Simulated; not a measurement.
# Migration path: V_Al in AlGaN₂

An Al vacancy in AlGaN₂ (P3m1), in a supercell of 72 atoms with charge −3. A path for an Al atom between two relaxed sites was found by the nudged elastic band method with three images, the highest of which climbs to the saddle (PBEsol). Points are images; the line only guides the eye.

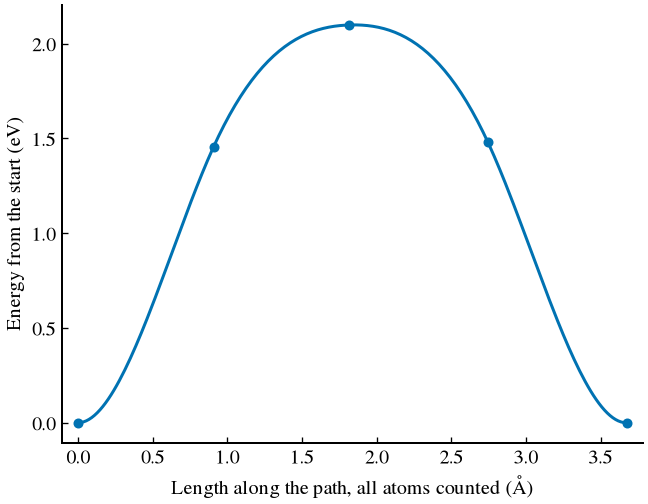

The barrier is 2.10 eV, the same both ways to within 0.01 eV. At the highest image the moving Al atom is 1.77 Å from its nearest neighbour, an N atom, against 1.80 Å at the start. With an assumed attempt frequency of 10¹³ per second, that means practically no hops at 600 K. Charged cells stand in a uniform background. The host's structure is taken as given; whether AlGaN₂ has it at room conditions isn't tested.

Unless a measurement is named, the values are calculated.

Measured cost: 11 s on 1 × NVIDIA GB200 (shared by up to 2 runs) with 32 threads of Arm Neoverse V2, shared host (nudged elastic band, PBEsol, Al17Ga18N36, 71 atoms, charge -3, k-mesh 1×1×1, cutoff 420 eV).
